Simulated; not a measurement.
# V_O in SrO (Fm-3m): charge-transition levels and formation energies, part 2 of 2

Aim: at which Fermi levels does V_O in SrO (Fm-3m) change its charge? The model is a cell of 36 host atoms with 1 O taken out.

Place-levels on r2SCAN runs: charge-transition levels and formation energies with image-charge correction and potential alignment at the atomic sites; PAW set soft_1.

So far: The structure; The runs of each charge state; Placing the levels, r2SCAN.

## 3. Placing the levels, r2SCAN (continued)

Levels between the charges placed, in eV above the valence top:

```
        gap (eV)  (+2/+1)  (+1/0)  (0/−1)
r2SCAN      3.80     1.50    3.23    3.81
```

Corrections by state:

```
charge  moment (μB)  image terms and alignment (eV)  band filling (eV)  ε used  over the lowest of its charge, as the program ranks them, band filling apart (eV)
    +2          0.0                           0.396                  -   21.43                                                                              0.000
    +1          1.0                           0.037                  -   21.43                                                                              0.000
     0          0.0                           0.000                  -       -                                                                              0.000
    −1          1.0                           0.224             -0.447   21.43                                                                              0.000
```

The charged structures listed were also run neutral, and place-levels reads from each pair, by the potential or the spins, how wide the charge is by which they differ; that can be the carrier of either run.

```
charge  rms radius (Å)  spread where it is widest against the cell (Å)  wide from (Å)  reading
    +2             1.4                                            0.68           1.03   narrow
    +1             1.5                                            0.76           1.03   narrow
    −1             6.7                                            4.32           1.55     wide
```

The neutral runs of these pairs need not share the spin of the lowest neutral state, and very wide values only mean spread over the cell.

From the program's caveats on the states, each cut to its opening words:

- charge +2: it parts from the run that its charge is read beside by 2 carriers, of which the mean alone is read, by its potential at epsilon 3.86, taken for that of held [...]
- charge +2: its alignment with the host at atomic sites is doubtful: the mean over the far sites moves by +0.2111 eV from their farther parts to their nearer, more than [...]
- charge +2: its displacements don't fall off away from the defect: farther atoms stand 0.029 Å off the host's places
- charge +1 (1 μB): its alignment with the host at atomic sites is doubtful: the mean over the far sites moves by +0.1135 eV from their farther parts to their nearer, more than [...]
- charge +1 (1 μB), −1 (1 μB): its displacements don't fall off away from the defect: farther atoms stand 0.018 Å off the host's places
- charge +1 (1 μB), −1 (1 μB): flagged: stability check not made
- charge 0: its displacements don't fall off away from the defect: farther atoms stand 0.011 Å off the host's places
- charge −1 (1 μB): it parts from the run at its places by a charge that spreads by about 4.3 Å along one vector (1.5 Å or more is wide), by its potential at epsilon 3.86, taken [...]
- charge −1 (1 μB): a band-filling correction moves a carrier to the host's band edge, which changes its energy by -0.447 eV
- charge −1 (1 μB): its moments are held at its close (magnetization.spin_locking), by a field of 0.120 eV a Bohr magneton, and its energy and levels are of the state that this [...]

The host's formation energy from the elements is -2.976 eV per atom; it sets how far the chemical potentials can move.

Limit set by the element alone; other compounds of these elements are not counted. Chemical potentials from the elements' reference states: O 0.00 eV, Sr -5.95 eV. Formation energy by charge state (O-rich; gap 3.80 eV):

```
charge  at valence top (eV)  at conduction bottom (eV)  correction included (eV)
    +2                 2.19                       9.79                      0.40
    +1                 3.68                       7.48                      0.04
     0                 6.91                       6.91                      0.00
    −1                10.73                       6.93                     -0.22
```

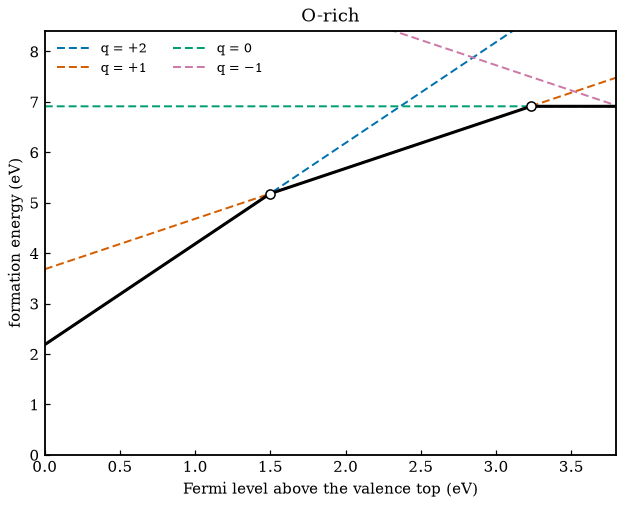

Formation energy against Fermi level; the thick line follows the lowest charge state and circles mark the transition levels.

Limit set by the element alone; other compounds of these elements are not counted. Chemical potentials from the elements' reference states: Sr 0.00 eV, O -5.95 eV. Formation energies (Sr-rich), with the Fermi level at the valence top and at the conduction bottom (gap 3.80 eV):

```
charge  at valence top (eV)  at conduction bottom (eV)  correction included (eV)
    +2                -3.76                       3.83                      0.40
    +1                -2.27                       1.53                      0.04
     0                 0.96                       0.96                      0.00
    −1                 4.78                       0.98                     -0.22
```

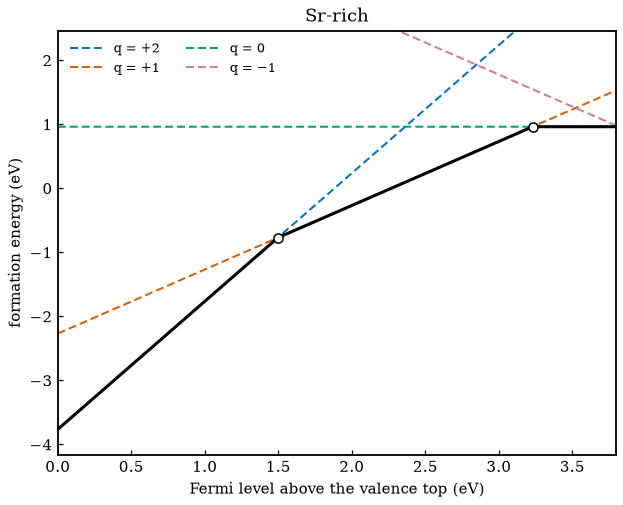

Formation energy against Fermi level; the thick line follows the lowest charge state and circles mark the transition levels.

## 4. Effect of the sampling

The relaxations' own energies give the levels at their sampling, for comparison.

File levels.relax_mesh.yaml:

```yaml
host:
  run: host.relax.run
  levels_from: { run: edges.relax.run }
states: [qm1_M1.relax.run, q0.relax.run, qp1_M1.relax.run, qp2.relax.run]
chemical_potentials:
  O:
    energy: -565.989614
    dataset: <sha256 of the dataset>
```

On the command line:

```sh
> dft place-levels levels.relax_mesh.yaml -- --threads 4 --pin off --max-ram 7536MiB
```

Log:

```text
(+2/+1) 1.458 eV above the valence edge, 2.341 eV under the conduction edge
(+1/0) 3.135 eV above the valence edge, 0.664 eV under the conduction edge
[...]
formation energy of charge +2: +2.197 eV with the Fermi level at the valence edge
formation energy of charge +1: +3.655 eV with the Fermi level at the valence edge
formation energy of charge 0: +6.789 eV with the Fermi level at the valence edge
formation energy of charge -1: +10.659 eV with the Fermi level at the valence edge
  edges by r2scan of host.levels_from (edges.relax.run), its mesh sampled to repeats of 32.84 Å (the valence edge +0.061 eV and the conduction edge -0.796 eV from those of the host's own run), gap 3.799 eV; the host is sampled to repeats of 9.65 Å
[... the lines on each state left out ...]
```

Wall time 0.22 s (4 threads of Arm Neoverse N1, shared host).

Levels between neighbouring charges, in eV above the valence top:

```
                        gap (eV)  (+2/+1)  (+1/0)  (0/−1)
one point at (¼, ¼, ¼)      3.80     1.46    3.13    3.87
  a 2×2×2 shifted mesh      3.80     1.50    3.23    3.81
```

Going from one point at (¼, ¼, ¼) to a 2×2×2 shifted mesh moves the levels that carry no band-filling term by up to 0.10 eV and formation energies against the elements by up to 0.12 eV; band-filling terms, which differ between samplings, are in these energies.

## 5. What came out

| Property | Result |
| --- | --- |
| gap of the host | 3.80 eV (r2SCAN) |
| level (plus 2/plus 1) | 1.50 eV above the valence top |
| level (plus 1/0) | 3.23 eV above the valence top |
| level (0/minus 1) | 3.81 eV above the valence top, past the conduction bottom (4.26 eV above the valence top without the band-filling term) |
| lowest of the charges placed, just above the valence top (0.02 eV) | +2 |
| lowest of the charges placed, just below the conduction bottom (0.02 eV) | 0 |
| lowest formation energy at mid-gap of the charges run, O-rich | 5.58 eV |
| lowest formation energy at mid-gap of the charges run, Sr-rich | -0.37 eV |

What this shows: Of the charges placed (−1, 0, +1 and +2), the lowest changes at 1.50 eV (+2/+1) and 3.23 eV (+1/0) above the valence top, in a gap of 3.80 eV. Charges above +2 were not placed, so these runs say nothing of levels that involve them. States placed: +2 at 0 μB; +1 at 1 μB; 0 at 0 μB; −1 at 1 μB. Other spin states or structures, where not listed, weren't placed. The program finds carriers beyond a band edge of the host and adds a band-filling term at charge −1 (-0.45 eV); steps to such a charge show no bound level, and a defect level inside a band would be read the same way. Going from one point at (¼, ¼, ¼) to a 2×2×2 shifted mesh moves the levels that carry no band-filling term by up to 0.10 eV and formation energies against the elements by up to 0.12 eV; band-filling terms, which differ between samplings, are in these energies. The program doubts the alignment of potentials for at least one state, a sign that the cell is small. Keep in mind: the images are only 7.3 Å apart; r2SCAN makes the gap too small and tends to spread out bound carriers; where a gas molecule sets a chemical potential or the host's formation energy, its binding is uncorrected; force components of up to 0.14 eV/Å remain in a run at the final settings.

[Logs are printed without paths, hosts, clocks, repeated set-up lines and the standing remarks that a program may print on its own settings, such as how far it seeks lower states.]

[Hosts, paths, dates, database ids (printed as entryN), source tags and the programs' standing remarks are cut or masked in the printed files.]

[Where a table of states has a column of steps, it counts the stored structures, which are thinned; the runs took as many ionic steps or more.]

[A defect's name tells the site on which it was built; relaxed atoms can leave that site.]

[For some hosts the program warned that the k-mesh of the response run may be too coarse for force constants and the static dielectric constant; such warnings are not shown here.]
